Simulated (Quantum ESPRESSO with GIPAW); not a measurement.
**CsBe2BO3F2: NMR parameters from first principles**

Wanted: NMR shieldings for each site of CsBe2BO3F2.

Program: Quantum ESPRESSO with GIPAW 8.0dev (patched build). Level of theory: DFT, PBE, plane-wave PAW (pslibrary 1.0.0 recipes), scalar-relativistic, GIPAW; a patched development version of the program. Results are calculated unless marked as measured.

## 1. Set-up

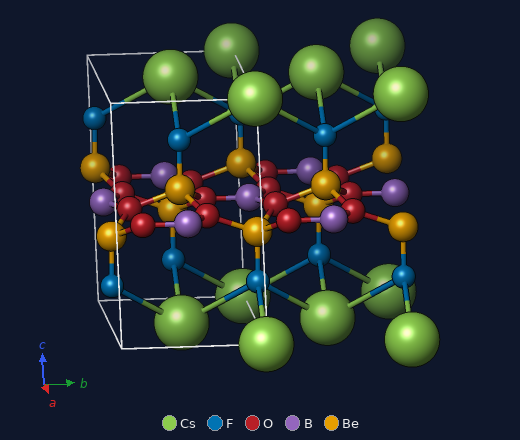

The starting structure, seen slightly off an axis (caesium green, fluorine blue, oxygen red, boron purple, beryllium orange). 1×2×1 cells are drawn. This picture shows the conventional cell, with its axes. Some periodic images of atoms are drawn too.

The cell is an entry of the Crystallography Open Database; it need not be the form that is stable at ambient conditions.

This structure had its atoms relaxed beforehand (DFT, PBE, plane-wave PAW (pslibrary 1.0.0 recipes), Quantum ESPRESSO with GIPAW), starting from the database entry, since shieldings follow bond lengths closely.

## 2. Ground state

First the ground state. The response equations take the occupied wavefunctions as exact, so conv_thr is set much tighter than for an energy. No empty states are asked for: the response is solved without them. The mesh has a spacing of 0.45 Å⁻¹ at most. The PAW files were made with ld1.x from the pslibrary 1.0.0 recipes, with GIPAW reconstruction switched on (the recipe of F and Cs slightly mended, as the packaged one fails to give a sound file).

scf.in

```
&control
  calculation = 'scf'
  prefix = 'x'
  outdir = './tmp/'
  pseudo_dir = './'
/
&system
  ibrav = 0
  nat = 9
  ntyp = 5
  ecutwfc = 55
  ecutrho = 330
  nbnd = 24
/
&electrons
  conv_thr = 1.0d-10
  mixing_beta = 0.7
  electron_maxstep = 100
/
ATOMIC_SPECIES
  Cs 132.905 Cs.pbe-spnd-kjpaw_psl.1.0.0-gipaw.UPF
  F 18.998 F.pbe-n-kjpaw_psl.1.0.0-gipaw.UPF
  O 15.999 O.pbe-n-kjpaw_psl.1.0.0-gipaw.UPF
  B 10.810 B.pbe-n-kjpaw_psl.1.0.0-gipaw.UPF
  Be 9.012 Be.pbe-n-kjpaw_psl.1.0.0-gipaw.UPF
CELL_PARAMETERS angstrom
  3.84750000 -2.22300000 0.00000000
  3.84750000 2.22300000 0.00000000
  -2.54304663 0.00000000 7.10245379
ATOMIC_POSITIONS crystal
  Cs 0.00974080 -0.00974080 0.00000000
  F 0.27379332 0.25726096 0.79591110
  F 0.74273904 0.72620668 0.20408890
  O 0.81782212 0.18217788 0.50000000
  O 0.50782816 0.80243245 0.50020996
  O 0.19756755 0.49217184 0.49979004
  B 0.50772349 0.49227651 0.50000000
  Be 0.81491897 0.79913344 0.42089965
  Be 0.20086656 0.18508103 0.57910035
K_POINTS automatic
  4 4 2 0 0 0
```

Started as:

```bash
> mpirun -np 4 pw.x -nk 4 -in scf.in > scf.out
```

Output:

```text
[...]
as large as its charge; the limit is 4.5
     Functions over the limit replaced by smooth ones with the moment of the charge, as mend_augmentation asks: 1
     This moves results (see INPUT_PW). Waves and levels in the save fit builds from 8.0dev_s219 on
     using ibrav=0 with symmetry is DISCOURAGED, use correct ibrav instead

     bravais-lattice index     =            0
     lattice parameter (alat)  =       8.3971  a.u.
     unit-cell volume          =     819.8853 (a.u.)^3
     number of atoms/cell      =            9
     number of atomic types    =            5
     number of electrons       =        48.00
     number of Kohn-Sham states=           24
     kinetic-energy cutoff     =      55.0000  Ry
     charge density cutoff     =     330.0000  Ry
     scf convergence threshold =      1.0E-10
     mixing beta               =       0.7000
     number of iterations used =            8  plain     mixing
     Exchange-correlation= SLA-PW-PBX-PBC
                           (   1   4   3   4   0   0   0)
[...]
Cs                9.00   132.90500     Cs( 1.00)
     F                 7.00    18.99800     F ( 1.00)
     O                 6.00    15.99900     O ( 1.00)
     B                 3.00    10.81000     B ( 1.00)
     Be                2.00     9.01200     Be( 1.00)

      2 Sym. Ops. (no inversion) found
[...]
number of k points=    14
[...]
Dense  grid:    83045 G-vectors     FFT dimensions: (  50,  50,  90)

     Smooth grid:    45179 G-vectors     FFT dimensions: (  40,  40,  72)

     Check: negative core charge=   -0.000002

     Initial potential from superposition of free atoms

     starting charge      47.9587, renormalised to      48.0000
     Starting wfcs are   37 randomized atomic wfcs

     Self-consistent Calculation

     iteration #  1     ecut=    55.00 Ry     beta= 0.70
     Davidson diagonalization with overlap
     ethr =  1.00E-02,  avg # of iterations =  2.0

     total energy              =    -684.94187384 Ry
     estimated scf accuracy    <       1.35174978 Ry

     iteration #  2     ecut=    55.00 Ry     beta= 0.70
     Davidson diagonalization with overlap
     ethr =  2.82E-03,  avg # of iterations =  5.3

     total energy              =    -685.55615283 Ry
     estimated scf accuracy    <       0.79902448 Ry

     iteration #  3     ecut=    55.00 Ry     beta= 0.70
     Davidson diagonalization with overlap
     ethr =  1.66E-03,  avg # of iterations =  2.0

     total energy              =    -685.63255566 Ry
     estimated scf accuracy    <       0.10461710 Ry

[...]
total energy              =    -685.70310706 Ry
[...]
iteration # 37     ecut=    55.00 Ry     beta= 0.70
     Davidson diagonalization with overlap
     ethr =  1.83E-12,  avg # of iterations =  6.7

     total energy              =    -685.70310706 Ry
     estimated scf accuracy    <          1.4E-09 Ry

     iteration # 38     ecut=    55.00 Ry     beta= 0.70
     Davidson diagonalization with overlap
     ethr =  1.83E-12,  avg # of iterations =  5.1

     End of self-consistent calculation
     [one-electron energies left out]

!    total energy              =    -685.70310706 Ry
     total all-electron energy =    -16534.920877 Ry
     estimated scf accuracy    <          3.1E-12 Ry

     The total energy is the sum of the following terms:
     one-electron contribution =    -137.11545135 Ry
     hartree contribution      =      96.58520265 Ry
     xc contribution           =     -69.62897467 Ry
     ewald contribution        =    -147.95463101 Ry
     one-center paw contrib.   =    -427.58925268 Ry

     convergence has been achieved in  38 iterations
[...]
JOB DONE.
```

It took 80 s on 4 MPI ranks of Arm Neoverse V1, shared host; peak memory 0.78 GiB.

It converged in 38 cycles to an estimated accuracy of 3e-12 Ry, on 14 irreducible k-points.

## 3. Shieldings

The job finds the current that a weak uniform field induces (applied as a long wave, q_gipaw) and the field that this current makes at each nucleus. On atoms with p or d valence electrons much of the paramagnetic part arises close to the nucleus, where the PAW partial waves rebuild the true states. pawproj makes the reconstruction use the PAW data sets' own projectors.

nmr.in

```
&inputgipaw
  job = 'nmr'
  prefix = 'x'
  tmp_dir = './tmp/'
  restart_mode = 'from_scratch'
  verbosity = 'low'
  q_gipaw = 0.01
  spline_ps = .true.
  conv_threshold = 1.0d-11
  use_nmr_macroscopic_shape = .false.
  pawproj(1) = .true.
  pawproj(2) = .true.
  pawproj(3) = .true.
  pawproj(4) = .true.
  pawproj(5) = .true.
/
```

Started as:

```bash
> mpirun -np 4 gipaw.x -in nmr.in > nmr.out
```

Output:

```text
[banner, memory and clock lines left out]
[a note of our patched build left out]

     Parallelizing q-star over 1 images

     IMPORTANT: XC functional enforced from input :
     Exchange-correlation= PBE
                           (   1   4   3   4   0   0   0)
     Any further DFT definition will be discarded
     Please, verify this is what you really want

     In Be.pbe-n-kjpaw_psl.1.0.0-gipaw.UPF the largest augmentation function (projectors 2 and 4, L = 1) is 6.4 times
     as large as its charge; the limit is 4.5
     Functions over the limit replaced by smooth ones with the moment of the charge, as in the saved run: 1

     Check: negative core charge=   -0.000002
[...]
projs nearly linearly dependent: l=0  n1,n2= 1, 2  s=  0.99599729
[...]
alpha_pv=     41.0793 eV

     spline_ps is .false., expect some extrapolation errors

     q-space interpolation up to    66.00 Rydberg

     GIPAW job: nmr
     NMR macroscopic correction: no
[...]
Computing the magnetic susceptibility     isolve=0    ethr=  0.1000E-10
     Starting from scratch
     k-point #    1 of    14      pool #  1    cpu time:       1.4
[...]
End of magnetic susceptibility calculation

     f-sum rule (1st term):
           -45.7692         -0.0000          0.0003
            -0.0000        -45.7690         -0.0000
             0.0003          0.0000        -45.7776

     f-sum rule (2nd term):
            -1.0941         -0.0000          0.0003
            -0.0000         -1.0940         -0.0000
             0.0003          0.0000         -1.0863

     f-sum rule (should be   -46.8554):
           -46.8633         -0.0000          0.0006
            -0.0000        -46.8630         -0.0000
             0.0006          0.0000        -46.8640

[... susceptibilities left out ...]
     Contributions to the NMR chemical shifts: -------------------------------

     Macroscopic shape contribution in ppm:                    0.00
             0.0000          0.0000          0.0000
             0.0000          0.0000          0.0000
             0.0000          0.0000          0.0000

     Core contribution in ppm:

     Atom  1  Cs  pos: ( -0.000000 -0.009746  0.000000)  core sigma:        5984.74
     Atom  2  F   pos: (  0.004319 -0.008271  1.272168)  core sigma:         306.42
     Atom  3  F   pos: (  1.155108 -0.008271  0.326212)  core sigma:         306.42
     Atom  4  O   pos: (  0.579714 -0.317999  0.799190)  core sigma:         271.07
     Atom  5  O   pos: (  0.848237  0.147384  0.799526)  core sigma:         271.07
     Atom  6  O   pos: (  0.311190  0.147384  0.798854)  core sigma:         271.07
     Atom  7  B   pos: (  0.579714 -0.007728  0.799190)  core sigma:         165.26
     Atom  8  Be  pos: (  1.156670 -0.007897  0.672758)  core sigma:         130.01
     Atom  9  Be  pos: (  0.002758 -0.007897  0.925622)  core sigma:         130.01

     Bare contribution in ppm:

     Atom  1  Cs  pos: ( -0.000000 -0.009746  0.000000)  bare sigma:          96.37
[...]
Atom  2  F   pos: (  0.004319 -0.008271  1.272168)  bare sigma:          83.91
[...]
Atom  3  F   pos: (  1.155108 -0.008271  0.326212)  bare sigma:          83.91
[...]
Atom  4  O   pos: (  0.579714 -0.317999  0.799190)  bare sigma:          51.14
[...]
Atom  5  O   pos: (  0.848237  0.147384  0.799526)  bare sigma:          51.01
[...]
Atom  6  O   pos: (  0.311190  0.147384  0.798854)  bare sigma:          51.01
[...]
Atom  7  B   pos: (  0.579714 -0.007728  0.799190)  bare sigma:         -57.41
[...]
Atom  8  Be  pos: (  1.156670 -0.007897  0.672758)  bare sigma:         -23.45
[...]
Atom  9  Be  pos: (  0.002758 -0.007897  0.925622)  bare sigma:         -23.45
[...]
Diamagnetic contribution in ppm:

     Atom  1  Cs  pos: ( -0.000000 -0.009746  0.000000)  dia sigma:         -22.74
[...]
Atom  2  F   pos: (  0.004319 -0.008271  1.272168)  dia sigma:          43.28
[...]
Atom  3  F   pos: (  1.155108 -0.008271  0.326212)  dia sigma:          43.28
[...]
Atom  4  O   pos: (  0.579714 -0.317999  0.799190)  dia sigma:          18.29
[...]
Atom  5  O   pos: (  0.848237  0.147384  0.799526)  dia sigma:          18.29
[...]
Atom  6  O   pos: (  0.311190  0.147384  0.798854)  dia sigma:          18.29
[...]
Atom  7  B   pos: (  0.579714 -0.007728  0.799190)  dia sigma:           3.29
[...]
Atom  8  Be  pos: (  1.156670 -0.007897  0.672758)  dia sigma:           0.95
[...]
Atom  9  Be  pos: (  0.002758 -0.007897  0.925622)  dia sigma:           0.95
[...]
Paramagnetic contribution in ppm:

     Atom  1  Cs  pos: ( -0.000000 -0.009746  0.000000)  para sigma:       -3044.67
[...]
Atom  2  F   pos: (  0.004319 -0.008271  1.272168)  para sigma:         125.09
[...]
Atom  3  F   pos: (  1.155108 -0.008271  0.326212)  para sigma:         125.09
[...]
Atom  4  O   pos: (  0.579714 -0.317999  0.799190)  para sigma:          50.27
[...]
Atom  5  O   pos: (  0.848237  0.147384  0.799526)  para sigma:          49.92
[...]
Atom  6  O   pos: (  0.311190  0.147384  0.798854)  para sigma:          49.92
[...]
Atom  7  B   pos: (  0.579714 -0.007728  0.799190)  para sigma:         -39.14
[...]
Atom  8  Be  pos: (  1.156670 -0.007897  0.672758)  para sigma:          -9.57
[...]
Atom  9  Be  pos: (  0.002758 -0.007897  0.925622)  para sigma:          -9.57
[...]
Paramagnetic US occ-occ contribution in ppm:

     Atom  1  Cs  pos: ( -0.000000 -0.009746  0.000000)  para_oo sigma:          -5.84
[...]
Atom  2  F   pos: (  0.004319 -0.008271  1.272168)  para_oo sigma:          -0.44
[...]
Atom  3  F   pos: (  1.155108 -0.008271  0.326212)  para_oo sigma:          -0.44
[...]
Atom  4  O   pos: (  0.579714 -0.317999  0.799190)  para_oo sigma:          -1.11
[...]
Atom  5  O   pos: (  0.848237  0.147384  0.799526)  para_oo sigma:          -1.12
[...]
Atom  6  O   pos: (  0.311190  0.147384  0.798854)  para_oo sigma:          -1.12
[...]
Atom  7  B   pos: (  0.579714 -0.007728  0.799190)  para_oo sigma:          -0.22
[...]
Atom  8  Be  pos: (  1.156670 -0.007897  0.672758)  para_oo sigma:          -0.06
[...]
Atom  9  Be  pos: (  0.002758 -0.007897  0.925622)  para_oo sigma:          -0.06
[...]
Paramagnetic US L_R Q_R contribution in ppm:

     Atom  1  Cs  pos: ( -0.000000 -0.009746  0.000000)  para_lq sigma:        2550.22
[...]
Atom  2  F   pos: (  0.004319 -0.008271  1.272168)  para_lq sigma:        -298.20
[...]
Atom  3  F   pos: (  1.155108 -0.008271  0.326212)  para_lq sigma:        -298.20
[...]
Atom  4  O   pos: (  0.579714 -0.317999  0.799190)  para_lq sigma:        -202.18
[...]
Atom  5  O   pos: (  0.848237  0.147384  0.799526)  para_lq sigma:        -202.14
[...]
Atom  6  O   pos: (  0.311190  0.147384  0.798854)  para_lq sigma:        -202.14
[...]
Atom  7  B   pos: (  0.579714 -0.007728  0.799190)  para_lq sigma:          -4.49
[...]
Atom  8  Be  pos: (  1.156670 -0.007897  0.672758)  para_lq sigma:          -3.22
[...]
Atom  9  Be  pos: (  0.002758 -0.007897  0.925622)  para_lq sigma:          -3.22
[...]
Total NMR chemical shifts in ppm: ---------------------------------------
     (adopting the Simpson convention for anisotropy and asymmetry)-----------

     Atom  1  Cs  pos: ( -0.000000 -0.009746  0.000000)  Total sigma:        5558.10
          5580.2675         -0.0000         -1.4037
             0.0000       5577.6824         -0.0000
            -1.5370          0.0000       5516.3377

     Cs      1    anisotropy:    -62.69    eta:    0.0627
[...]
Atom  2  F   pos: (  0.004319 -0.008271  1.272168)  Total sigma:         260.06
           267.4869          0.0030         -0.5684
             0.8721        266.3303          0.7469
            -0.5151          0.6363        246.3556

     F       2    anisotropy:    -20.61    eta:    0.1033
[...]
Atom  3  F   pos: (  1.155108 -0.008271  0.326212)  Total sigma:         260.06
[... its tensor is left out ...]
     Atom  4  O   pos: (  0.579714 -0.317999  0.799190)  Total sigma:         187.49
           104.8212         -0.0000        -17.0011
             0.0000        200.0152         -0.0000
            -7.3934         -0.0000        257.6370

     O       4    anisotropy:   -125.46    eta:    0.7005
[...]
Atom  5  O   pos: (  0.848237  0.147384  0.799526)  Total sigma:         187.04
           175.8168         41.3127          8.2837
            41.0404        127.7088        -14.4341
             3.4894         -6.1248        257.6048

     O       5    anisotropy:   -125.82    eta:    0.7042
[...]
Atom  6  O   pos: (  0.311190  0.147384  0.798854)  Total sigma:         187.04
[... its tensor is left out ...]
     Atom  7  B   pos: (  0.579714 -0.007728  0.799190)  Total sigma:          67.28
            66.4950         -0.0000         -0.0098
            -0.0000         66.4189         -0.0000
            -0.0104          0.0000         68.9266

     B       7    anisotropy:      2.47    eta:    0.0461
[...]
Atom  8  Be  pos: (  1.156670 -0.007897  0.672758)  Total sigma:          94.66
            93.7594         -0.9826          0.0315
             0.9623         93.7838          0.0016
             0.0312          0.0032         96.4474

     Be      8    anisotropy:      2.68    eta:    0.0180
[...]
Atom  9  Be  pos: (  0.002758 -0.007897  0.925622)  Total sigma:          94.66
[... its tensor is left out ...]
```

Wall time 5.6 min (4 MPI ranks); peak memory 0.5 GiB; 22 min of CPU time.

The f-sum rule is met to 0.0086 of 46.9 (0.02 %). Converged shieldings require that this miss be small, but a small miss does not prove them. This build smooths some augmentation functions of the files as it reads them, which, it says, moves results; by how much was not measured here.

From the symmetric part of each tensor, with principal values σ11 ≤ σ22 ≤ σ33: σ_iso is their mean, the span is σ33 − σ11 and the skew 3(σ_iso − σ22)/span. (gipaw.x prints an anisotropy in another convention.)

```
site  atom no.  atoms in cell  σ_iso (ppm)  span (ppm)   skew
  Cs         1              1         5558          64  -0.92
   F         2              2        260.1        21.3  -0.87
O(1)         4              1        187.5       154.8  -0.24
O(2)         5              2        187.0       155.3  -0.24
   B         7              1         67.3         2.5   0.94
  Be         8              2        94.66        2.69   0.98
```

The macroscopic shape term is switched off. For a spherical sample the valence susceptibility of this run would add about 8 ppm to every site, a rough estimate, since the susceptibility converges slowly and lacks part of the PAW terms. Differences within the crystal don't depend on it, but shieldings of different compounds can't be compared to better than a few ppm without it.

In this run the largest span is that of O(2) (site symmetry 1), with principal values 103.2, 199.5 and 258.5 ppm. On F the least shielded direction lies along its short bond to Be.

How the isotropic values are made up (ppm). The core part is that of the free atom's core; bare is the current of the smooth valence states; the last two are what the PAW spheres add to the diamagnetic and the paramagnetic current:

```
site    core   bare  reconstruction, dia  reconstruction, para
  Cs  5984.7   96.4                -22.7                -500.3
   F   306.4   83.9                 43.3                -173.5
O(1)   271.1   51.1                 18.3                -153.0
O(2)   271.1   51.0                 18.3                -153.3
   B   165.3  -57.4                  3.3                 -43.9
  Be   130.0  -23.4                  0.9                 -12.8
```

11B, 17O, 133Cs and 9Be also have a quadrupolar coupling here. It is not given: on PAW files the efg job of this gipaw.x leaves out the augmentation charge of neighbouring atoms and can miss by tens of per cent.

## 4. From shieldings to shifts

A shielding is counted from the bare nucleus and a shift from a reference compound, with the opposite sign. A fitted line does better than one reference, as its slope takes up part of the functional's error.

To turn shieldings into shifts, lines fitted to measured solids are used. 19F: δ = (115.5 − σ) / 1.179, zero at CFCl3, fitted to 7 measured values, from BaF2, CdF2, KF, LiF, MgF2, NaF and ZnF2, with a scatter of 6.5 ppm r.m.s. (CaF2 fall off this line, as semilocal functionals put their cations' empty d or f shells too low, and are left out), on σ without the shape term. Kinds of site that fitted badly were split off after the misses were seen, so the scatter is that of the points kept.

Covalently bonded atoms count as neighbours within 1.18 times the sum of their radii. Otherwise a cation's neighbours lie within 1.2 times its shortest bond (1.3 for large cations, each anion's radius taken off where they differ), and an anion's are the cations that count it.

```
site  atom no.  atoms in cell    surroundings     bonds (Å)  δ_iso (ppm)
  Cs         1              1            CsF6  2.94 to 2.95            -
   F         2              2  bound to BeCs3  1.54 to 2.95       -122.6
O(1)         4              1   bound to BBe2  1.38 to 1.64            -
O(2)         5              2   bound to BBe2  1.38 to 1.63            -
   B         7              1             BO3         1.378            -
  Be         8              2           BeFO3  1.54 to 1.64            -
```

The 2 O sites spread over 0.4 ppm in shielding, from O(2) (least shielded) to O(1).

Simulated spectrum, 19F MAS at 40 kHz, 20 T (801.6 MHz), lines broadened by 2 ppm; rigid lattice, with dipolar and J couplings left out: a single narrow line at -122.6 ppm.

## 5. Results

- 19F shift: -122.6 ppm
- 11B shielding without shape term: 67.3 ppm
- 17O shielding without shape term: 187.0, 187.5 ppm
- 133Cs shielding without shape term: 5558 ppm
- 9Be shielding without shape term: 94.66 ppm

In words: 19F has one site (bound to BeCs3), with isotropic shift -122.6 ppm. No sound run at another cutoff or mesh is at hand, so convergence rests on the f-sum rule and on experience with these files. Spin-orbit coupling is missing, which matters for Cs. The scalar-relativistic files are used with non-relativistic response operators, which weighs most on the heavy atoms' own shieldings. This build of gipaw.x prints that it is not audited and that its numbers are no references by themselves. It also reports spline_ps as false although the input sets it; why was not traced.

[Banner, clock, file and message-heading lines were taken out of the pw.x and gipaw.x logs.]

[Logs are printed without paths, hosts, clocks, repeated set-up lines and the standing remarks that a program may print on its own settings, such as how far it seeks lower states.]

[Hosts, paths, dates, database ids (printed as entryN), source tags and the programs' standing remarks are cut or masked in the printed files.]

[Where no reference line passes its bar on scatter, no shift is given, so a measured shift of this compound may stand uncompared.]
